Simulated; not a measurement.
# AgBr (Fm-3m): phonons at finite temperature

Aim: the vibrations and stability of AgBr with thermal and zero-point motion included.

Program: an electronic-structure code. Level of theory: DFT LDA, scalar-relativistic, plane waves, PAW; PAW set soft_1. Results are calculated unless marked as measured.

The database entry behind the starting cell differs from later determinations by our own check (about 0.6 % short of the room-temperature cell), so it need not match the best structure at ambient conditions.

### 1. The starting structure

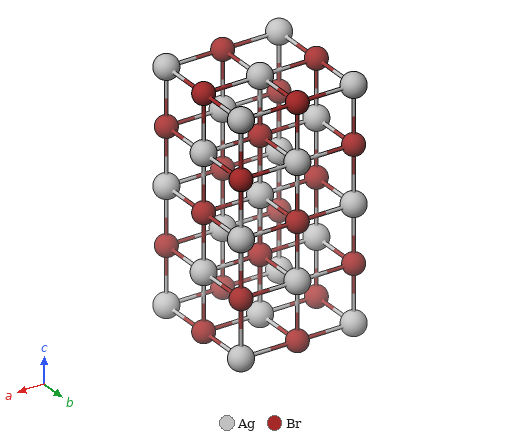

The cell as given, from a free direction (silver light grey, bromine red). 1×1×2 cells are drawn. This picture shows the conventional cell, with its axes. Some periodic images of atoms are drawn too.

### 2. A first coarse run

Before spending time, one coarse run tells the gap and the pressure of the starting cell.

The input, input.yaml:

```yaml
crystal:
  lattice:
    - [0.0, 2.87015, 2.87015]
    - [2.87015, 0.0, 2.87015]
    - [2.87015, 2.87015, 0.0]
  atoms:
    - { symbol: Ag, position: [0.0, 0.0, 0.0] }
    - { symbol: Br, position: [0.5, 0.5, 0.5] }
kpoints:
  mp_grid: { grid: [6, 6, 6] }
hamiltonian:
  xc: lda
  pseudopotentials: { kind: paw, paw: { folder: soft_1 }, xc_functional: pbe }
scf:
  occupations: { method: gaussian, width: 0.1 }
  lower_state_search: "off"
output:
  forces: true
  stress: true
  eigenvalues: true
```

Run with:

```sh
$ dft run input.yaml --threads 8 --pin off --max-ram 16384MiB --backend cpu --events-out ev --progress --plain --runs-dir out
```

Numbers of over 12 decimals in the logs are rounded to 6 here.

Output:

```text
Engine: dft, aarch64-unknown-linux-gnu
Pseudopotentials: kind: paw
Pseudopotential: Ag, paw, valence charge 19, recommended cutoff 420 eV (normal), soft_1/Ag.paw
Pseudopotential: Br, paw, valence charge 7, recommended cutoff 420 eV (normal), soft_1/Br.paw
Functional definition: SPW92
  exchange = slater_x
  correlation = pw_c
Crystal: 2 atoms, lattice volume = 47.287 Å³
Basis set: ecut = 420 eV, 941 PW (Γ)
Bands: 17, of which v1, the nominal top of the filled ones, is band 13 counted from 1 (12 counted from 0)
Symmetry: 48 space group operations
Space group: Fm-3m (ITA 225), of the structure as read, at distance tolerance 3.6e-5 Å
k-points: 16 of 216
Non-local potential: Ag, projectors of the file, l = 0: 3, l = 1: 2, l = 2: 2, l = 3: 1
Non-local potential: Br, projectors of the file, l = 0: 2, l = 1: 2, l = 2: 2
PAW form: soft (Blöchl's): semilocal exchange-correlation on the pseudo side does not see the compensation charge
PAW frozen core: Ag, regenerated for the run's functional, and the local potential with it (the file was generated under x = pbe(κ = 0.804, μ = 0.219515), c = pbe(β = 0.066725))
PAW frozen core: Br, regenerated for the run's functional, and the local potential with it (the file was generated under x = pbe(κ = 0.804, μ = 0.219515), c = pbe(β = 0.066725))
PAW one-centre angular grid: Ag, 590 points (default); XC on 64 Gauss nodes
PAW one-centre angular grid: Br, 110 points (default); XC on 64 Gauss nodes
Initial density: superposition of atomic densities (chi_scale 0.1, normalization cell, long waves kept (reshape's long-wave potential 0.00 eV rms))
Initial wavefunctions: pseudopotential atomic-orbital guess
Functional: x = slater, c = lda
SCF iter   1: F=—  HF=-10152.795596 eV  |F-HF|=—  |Δ(HF+E_count)|=         —  Δρ=3.84e-2  dr2=9.92e-1  ethr=3.10e-3  ⟨swp⟩=5.5  Hψ=1210  notcnv=0
preconditioner: auto → none  [insulator: Δε(μ)=0.414 eV  Ē_g=10.888 eV  σ=0.100 eV  W_gap=0.99  n_scr=14 (ndim 8)  ℏωp=22.9 eV  f_vac=0.007  D(μ)=0.00/eV (n_scr^D=0)  ε∞_Penn≈5.4]
SCF iter   2: F=—  HF=-10152.553492 eV  |F-HF|=—  |Δ(HF+E_count)|=   2.42e-1  Δρ=2.58e-2  dr2=2.86e-1  ethr=3.10e-3  ⟨swp⟩=3.4  Hψ=670  notcnv=0
SCF iter   3: F=—  HF=-10152.473575 eV  |F-HF|=—  |Δ(HF+E_count)|=   7.99e-2  Δρ=4.21e-3  dr2=2.60e-3  ethr=1.10e-3  ⟨swp⟩=2.1  Hψ=550  notcnv=0
SCF iter   4: F=—  HF=-10152.475460 eV  |F-HF|=—  |Δ(HF+E_count)|=   1.89e-3  Δρ=1.85e-3  dr2=8.35e-4  ethr=1.00e-5  ⟨swp⟩=2.1  Hψ=407  notcnv=0
SCF iter   5: F=—  HF=-10152.475565 eV  |F-HF|=—  |Δ(HF+E_count)|=   1.05e-4  Δρ=2.05e-4  dr2=2.80e-5  ethr=3.21e-6  ⟨swp⟩=2.0  Hψ=438  notcnv=0
SCF iter   6: F=—  HF=-10152.475584 eV  |F-HF|=—  |Δ(HF+E_count)|=   1.91e-5  Δρ=9.89e-5  dr2=5.75e-6  ethr=1.08e-7  ⟨swp⟩=2.0  Hψ=396  notcnv=0
SCF iter   7: F=—  HF=-10152.475583 eV  |F-HF|=—  |Δ(HF+E_count)|=   1.69e-6  Δρ=2.25e-5  dr2=2.93e-7  ethr=2.21e-8  ⟨swp⟩=2.2  Hψ=373  notcnv=0
SCF iter   8: F=-10152.475582 eV  HF=-10152.475582 eV  |F-HF|=2.68e-9  |Δ(HF+E_count)|=   8.58e-8  Δρ=2.36e-6  dr2=2.96e-9  ethr=3.85e-10  ⟨swp⟩=5.0  Hψ=952  notcnv=0
SCF 1 converged in 8 iterations: F = -10152.475582 eV  dr2 = 2.96e-9
  greatest PAW one-centre occupation: 1.001 electrons in one spin orbital (limit 2), on the Ag atom at site 0 (counted from 0), in its partial waves of l = 0
SCF converged after 8 iterations
Free energy (F): -10152.475582 eV
Harris-Foulkes:  -10152.475582 eV  (|F-HF|=2.68e-9)
Internal energy: -10152.475542 eV  (E = F + TS)
E sigma→0 (E₀):  -10152.475562 eV
Entropy (-TS):   -0.000041 eV (-0.020 meV/atom)
Fermi energy:    8.066216 eV
--- Per-component energies (eV) ---
  E_band       = -371.208708
  E_kinetic    = 599.902129
  E_local      = -3200.235337  (includes V_loc(G=0)·N_el)
  E_nonlocal   = 94.470663
  E_hartree    = 1477.309175
  E_xc         = -350.688701
  E_vxc        = -307.895053  (∫ρ·V_xc dr)
  E_paw        = -6052.846649  (= ΣΔE_a)
  E_vpaw       = -512.065668  (= ΣTr[D̂ρ^β])
  E_aug_tail   = 0.000372  (compensation charges beyond the density's cutoff)
  E_ewald      = -2721.318514
  E_core_change = 0.931319  (= ΣΔE_core)
  E_smearing   = -0.000041  (= −TS)
  E_closure    = -0.000000  (closes the sum)
  Σ components = -10152.475582   (vs F -10152.475582, Δ=0.00e0)
--- Forces (eV/Å), atoms counted from 1 ---
  atom   1  Ag    -0.00000000     0.00000000     0.00000000
  atom   2  Br     0.00000000    -0.00000000     0.00000000
  max |Σ_I F_I| component: 1.77e-30 eV/Å
--- Stress (GPa, compression-positive) ---
       -4.184522       0.000000      -0.000000
        0.000000      -4.184522       0.000000
       -0.000000       0.000000      -4.184522
  P = ⅓ Tr σ = -4.1845 GPa (-41.845 kbar)
--- Band table (eV; the first three rows and the last of 16) ---
  k-point 0: bands = [... 9 lower, 4.9978, 5.9216, 5.9216, 5.9216, 8.2297, 17.7021, 17.7021, 17.7021]
  k-point 1: bands = [... 9 lower, 5.0734, 5.4672, 6.6132, 6.6132, 9.5991, 15.7320, 16.8450, 16.8450]
  k-point 2: bands = [... 9 lower, 5.2311, 5.5559, 7.4754, 7.4754, 11.1175, 14.3031, 15.1377, 15.1377]
  k-point 15: bands = [... 9 lower, 5.4211, 5.4349, 5.5047, 6.1573, 10.6591, 14.9706, 15.8330, 15.9309]
```

The job ended after 0.89 s (8 threads of Arm Neoverse V1, shared host; peak memory 0.31 GiB; 1.8 s of CPU time).

Numbers from this step:

```
pressure          : -4.185 GPa
volume per atom   : 23.64 Å³/atom
gap on the k-mesh : 0.3774 eV
```

The start is under -4.2 GPa at this level and looks like an insulator or semiconductor on this mesh.

### 3. Finding the static equilibrium

Phonons are second derivatives about a minimum, so cell and atoms are relaxed first, inside the symmetry of the start.

input.yaml, the sections that differ from step 2:

```yaml
kpoints:
  mp_grid: { grid: [10, 10, 10] }
scf:
  occupations: { method: gaussian, width: 0.02 }
  lower_state_search: "off"
output:
  forces: true
  stress: true
  eigenvalues: true
  write_density: true
  write_potential: true
  elf: true
  volumetric_format: npy
relax:
  adjacent_minimum: "off"
  f_tol: 0.005
  max_steps: 80
  cell: { stress_tol: 0.05 }
# crystal, hamiltonian: as in step 2
```

Output:

```text
[...]
Crystal: 2 atoms, lattice volume = 47.287 Å³
Basis set: ecut = 420 eV, 941 PW (Γ)
Bands: 17, of which v1, the nominal top of the filled ones, is band 13 counted from 1 (12 counted from 0)
Symmetry: 48 space group operations
[...]
k-points: 47 of 1000
[...]
SCF iter   1: F=—  HF=-10152.798338 eV  |F-HF|=—  |Δ(HF+E_count)|=         —  Δρ=3.85e-2  dr2=9.96e-1  ethr=3.10e-3  ⟨swp⟩=5.1  Hψ=3679  notcnv=0
[...]
SCF iter   8: F=-10152.477408 eV  HF=-10152.477408 eV  |F-HF|=1.84e-9  |Δ(HF+E_count)|=   7.01e-8  Δρ=1.96e-6  dr2=2.03e-9  ethr=3.85e-10  ⟨swp⟩=8.8  Hψ=5046  notcnv=0
SCF 1 converged in 8 iterations: F = -10152.477408 eV  dr2 = 2.03e-9
[...]
relax step   1: F+E_penalty+E_count = -10152.47740824 eV  Δ(F+E_penalty+E_count) = +0.000e0 eV  max|allowed force component| = 3.694e-29 eV/Å  Δτ_max = 0.0000 Å  P = -4.209 GPa  Ω = 47.287 Å³  (8 SCF iters, dr2 threshold 1.00e-7 eV, accepted)
Crystal: 2 atoms, lattice volume = 42.196 Å³
Basis set: ecut = 420 eV, 869 PW (Γ)
[...]
iter 1 solved again at ethr=4.27e-6 eV; its pass at ethr=3.10e-3 eV (dr2=1.11e-3 eV) is discarded
[...]
SCF iter   5: F=-10152.523598 eV  HF=-10152.523598 eV  |F-HF|=4.13e-8  |Δ(HF+E_count)|=   2.39e-7  Δρ=1.34e-5  dr2=6.56e-8  ethr=7.69e-10  ⟨swp⟩=9.1  Hψ=5755  notcnv=0
SCF 2 converged in 5 iterations: F = -10152.523598 eV  dr2 = 6.56e-8
[...]
relax step   2: F+E_penalty+E_count = -10152.52359763 eV  Δ(F+E_penalty+E_count) = -4.619e-2 eV  max|allowed force component| = 3.073e-30 eV/Å  Δτ_max = 0.0000 Å  P = +2.146 GPa  Ω = 42.196 Å³  energy of the carried Pulay correction = +1.047e-3 eV  (5 SCF iters, dr2 threshold 2.00e-7 eV, accepted)
Crystal: 2 atoms, lattice volume = 43.788 Å³
[...]
SCF iter   4: F=-10152.531638 eV  HF=-10152.531638 eV  |F-HF|=1.29e-8  |Δ(HF+E_count)|=   5.87e-6  Δρ=1.41e-5  dr2=3.56e-8  ethr=7.69e-10  ⟨swp⟩=8.1  Hψ=6288  notcnv=0
SCF 3 converged in 4 iterations: F = -10152.531638 eV  dr2 = 3.56e-8
relax step   3: F+E_penalty+E_count = -10152.53163802 eV  Δ(F+E_penalty+E_count) = -8.040e-3 eV  max|allowed force component| = 4.388e-30 eV/Å  Δτ_max = 0.0000 Å  P = -0.364 GPa  Ω = 43.788 Å³  energy of the carried Pulay correction = +7.069e-4 eV  (4 SCF iters, dr2 threshold 2.00e-7 eV, accepted)
[...]
relax step   4: F+E_penalty+E_count = -10152.53197816 eV  Δ(F+E_penalty+E_count) = -3.401e-4 eV  max|allowed force component| = 3.747e-30 eV/Å  Δτ_max = 0.0000 Å  P = -0.024 GPa  Ω = 43.550 Å³  energy of the carried Pulay correction = +7.570e-4 eV  (4 SCF iters, dr2 threshold 2.00e-7 eV, accepted)
[...]
SCF iter   6: F=-10152.531196 eV  HF=-10152.531196 eV  |F-HF|=0.00e0  |Δ(HF+E_count)|=  1.82e-11  Δρ=3.54e-8  dr2=2.28e-13  ethr=1.00e-12  ⟨swp⟩=5.0  Hψ=3243  notcnv=0
SCF 5 converged in 6 iterations: F = -10152.531196 eV  dr2 = 2.28e-13
relax step   5: F+E_penalty+E_count = -10152.53119574 eV  Δ(F+E_penalty+E_count) = +7.824e-4 eV  max|allowed force component| = 4.109e-30 eV/Å  Δτ_max = 0.0000 Å  P = -0.022 GPa  Ω = 43.550 Å³  stress off target by 2.23e-2 GPa  SCF on the basis re-selected at this cell (its energy is not comparable with the rows above)  (6 SCF iters)
basis re-selected at this cell: Δ(F+E_penalty+E_count) = +7.824e-4 eV, ΔP = +0.002 GPa vs the last step (what re-selecting the basis moved, of the pressure what is left beyond the Pulay correction that the steps carried, after the strain that the cell walked since its last selection, with what the two solves' SCF thresholds leave and, on support functions, any second-order correction that the steps lacked; it is no measure of the basis error at this ecutwfc). The dense FFT grid was sized anew with the basis: this SCF ran on 27×27×27 points, the steps before it on 30×30×30, so part of this shift can come from that change (see relax.cell in the input reference). [rest of the remark cut]
SCF converged after 6 iterations
Free energy (F): -10152.531196 eV
[...]
Internal energy: -10152.531196 eV  (E = F + TS)
E sigma→0 (E₀):  -10152.531196 eV
Fermi energy:    9.496425 eV
[...]
--- Stress (GPa, compression-positive) ---
       -0.022283      -0.000000      -0.000000
       -0.000000      -0.022283      -0.000000
       -0.000000      -0.000000      -0.022283
  P = ⅓ Tr σ = -0.0223 GPa (-0.223 kbar)
--- Band table (eV; the first three rows and the last of 47) ---
  k-point 0: bands = [... 9 lower, 6.0599, 7.0648, 7.0648, 7.0648, 9.6872, 19.1422, 19.1422, 19.1422]
  k-point 1: bands = [... 9 lower, 6.0931, 6.7324, 7.4413, 7.4413, 10.3524, 18.0088, 18.9362, 18.9362]
  k-point 2: bands = [... 9 lower, 6.1863, 6.6008, 8.0801, 8.0801, 11.5313, 16.7372, 17.9336, 17.9336]
  k-point 46: bands = [... 9 lower, 6.6108, 6.6134, 6.6728, 7.4089, 12.6242, 16.5047, 16.7564, 17.2350]
--- Relaxed structure (4 steps of the walk, 4 accepted, 1 SCFs on fresh bases) ---
  F+E_penalty+E_count = -10152.53119574 eV   max|allowed force component| = 4.109e-30 eV/Å   (the final SCF, on the basis selected at the relaxed cell)
  cell:  # Å, volume = 43.5495 Å³
    - [0, 2.792444, 2.792444]
    - [2.792444, 0, 2.792444]
    - [2.792444, 2.792444, 0]
  atoms:
    - { symbol: Ag, position: [0, 0, 0] }
    - { symbol: Br, position: [0.5, 0.5, 0.5] }
```

Wall time 2.1 s (8 threads); peak memory 0.37 GiB; 13 s of CPU time.

Relaxation path:

| step | energy less that of the first step (eV) | largest force component (eV/Å) | pressure (GPa) | volume (Å³) |
| --- | --- | --- | --- | --- |
| 1 | 0.0000 | 0.0000 | -4.21 | 47.29 |
| 2 | -0.0462 | 0.0000 | 2.15 | 42.20 |
| 3 | -0.0542 | 0.0000 | -0.36 | 43.79 |
| 4 | -0.0546 | 0.0000 | -0.02 | 43.55 |
| 5* | -0.0538 | 0.0000 | -0.02 | 43.55 |

Relaxation steps marked * repeat the geometry before them on a plane-wave basis chosen anew for their cell, so energy and pressure can jump there.

The run keeps the 48 symmetry operations that it works with, so distortions that break them were not tested.

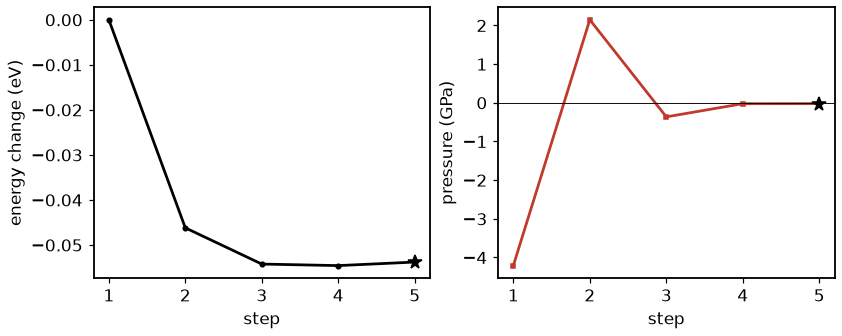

Energy and pressure along the relaxation. Stars mark steps on a basis chosen anew.

| conventional cell, symmetrised | before | after | change |
| --- | --- | --- | --- |
| a (Å) | 5.740 | 5.585 | -2.7 % |
| b (Å) | 5.740 | 5.585 | -2.7 % |
| c (Å) | 5.740 | 5.585 | -2.7 % |
| volume (Å³/atom) | 23.64 | 21.77 | -7.9 % |

The relaxed structure:

```cif
data_structure
_symmetry_space_group_name_H-M 'P 1'
_symmetry_Int_Tables_number 1
_cell_length_a 3.9491
_cell_length_b 3.9491
_cell_length_c 3.9491
_cell_angle_alpha 60.000
_cell_angle_beta 60.000
_cell_angle_gamma 60.000
_cell_volume 43.55
loop_
_atom_site_label
_atom_site_type_symbol
_atom_site_fract_x
_atom_site_fract_y
_atom_site_fract_z
_atom_site_occupancy
Ag1 Ag 0.00000 0.00000 0.00000 1
Br2 Br 0.50000 0.50000 0.50000 1
```

Numbers from this step:

```yaml
pressure: -0.02228 GPa
gap_on_the_k_mesh: 0.3837 eV
volume_per_atom: 21.77 Å³/atom
```

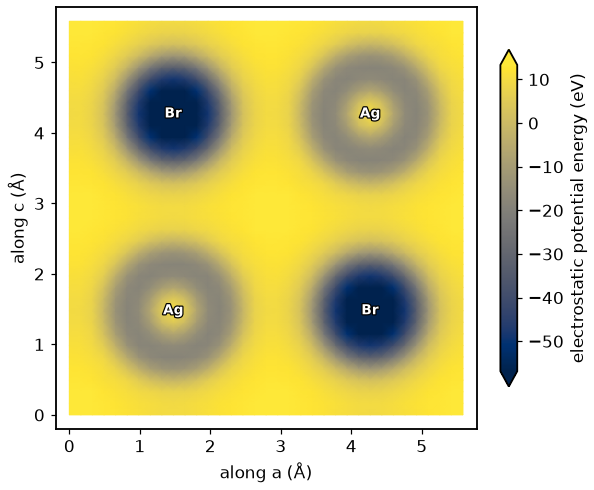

Electrostatic potential energy in the ac plane of the conventional cell at fractional y = 0.000, with atoms of Ag and Br within 0.2 Å of it. With pseudopotentials it is smooth inside the atoms' cores, unlike the true potential. The map starts off the cell's origin, so that atoms lie inside it.

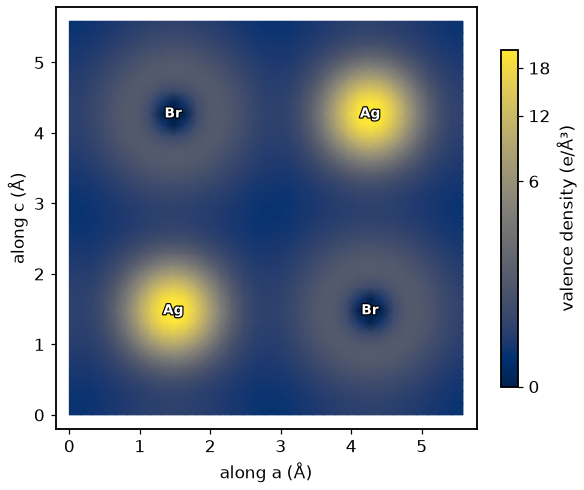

Valence density in the ac plane of the conventional cell at fractional y = 0.000, with atoms of Ag and Br within 0.2 Å of it. It is the smooth field of the valence electrons, not physical close to the nuclei. The map starts off the cell's origin, so that atoms lie inside it. The colour scale is stretched toward low values.

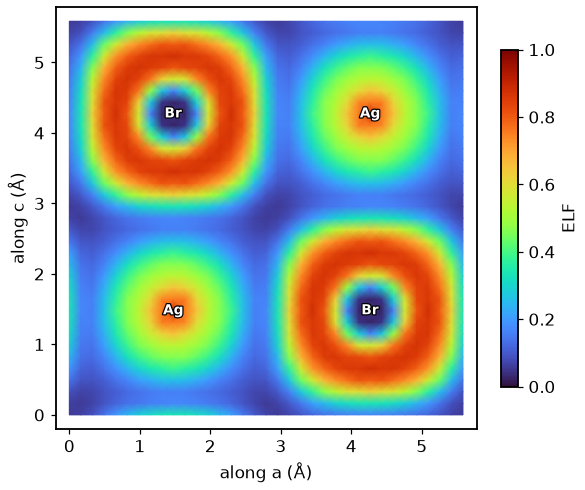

ELF in the ac plane of the conventional cell at fractional y = 0.000, with atoms of Ag and Br within 0.2 Å of it. It is the smooth field of the valence electrons, not physical close to the nuclei. The map starts off the cell's origin, so that atoms lie inside it.

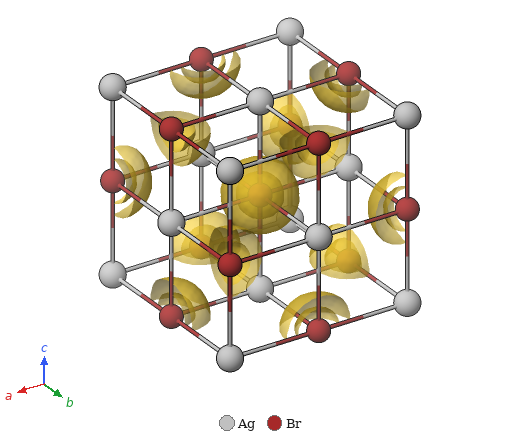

Surface of ELF = 0.8.

The relaxation ends with a pressure of -0.02 GPa.

### 4. Tight relaxation

The relaxation is repeated with tighter thresholds on force and stress, since phonons are sensitive to what is left; a change of mesh or smearing in the input moves the cell too.

input.yaml, the sections that differ from step 3:

```yaml
crystal:
  lattice:
    - [0.0, 2.7924441981, 2.7924441981]
    - [2.7924441981, 0.0, 2.7924441981]
    - [2.7924441981, 2.7924441981, 0.0]
  atoms:
    - { symbol: Ag, position: [0.0, 0.0, 0.0] }
    - { symbol: Br, position: [0.5, 0.5, 0.5] }
scf:
  occupations: { method: fixed }
  lower_state_search: "off"
output:
  forces: true
  stress: true
  eigenvalues: true
relax:
  adjacent_minimum: "off"
  f_tol: 0.001
  max_steps: 60
  cell: { stress_tol: 0.01 }
# kpoints, hamiltonian: as in step 3
```

Output:

```text
[...]
Crystal: 2 atoms, lattice volume = 43.550 Å³
Basis set: ecut = 420 eV, 869 PW (Γ)
Bands: 17, of which v1, the nominal top of the filled ones, is band 13 counted from 1 (12 counted from 0)
Symmetry: 48 space group operations
[...]
k-points: 47 of 1000
[...]
k-point 46: bands = [... 9 lower, 6.6161, 6.6184, 6.6779, 7.4141, 12.6309, 16.5109, 16.7633, 17.2417]
--- Relaxed structure (3 steps of the walk, 3 accepted, 1 SCFs on fresh bases) ---
[...]
cell:  # Å, volume = 43.5343 Å³
    - [0, 2.792118, 2.792118]
    - [2.792118, 0, 2.792118]
    - [2.792118, 2.792118, 0]
  atoms:
    - { symbol: Ag, position: [0, 0, 0] }
    - { symbol: Br, position: [0.5, 0.5, 0.5] }
[key lines of the parts left out:]
SCF converged after 5 iterations
Free energy (F): -10152.531194 eV
Fermi energy:    9.309944 eV
P = ⅓ Tr σ = -0.0001 GPa (-0.001 kbar)
```

It took 1.5 s on 8 threads; peak memory 0.35 GiB; 8.6 s of CPU time.

Little changed from the start: no atom moved by 0.005 Å and no cell edge by 0.1 %.

This step gave:

* pressure: -8.65e-5 GPa
* gap on the k-mesh: 0.3838 eV

The residual pressure is -8.7e-5 GPa, small enough for phonons.

[end of part 1 of 2]

[Logs are printed without paths, hosts, clocks, repeated set-up lines and the standing remarks that a program may print on its own settings, such as how far it seeks lower states.]

[Hosts, paths, dates, database ids (printed as entryN), source tags and the programs' standing remarks are cut or masked in the printed files.]

[A step with changed settings may run another functional than the one named; its input shows which.]
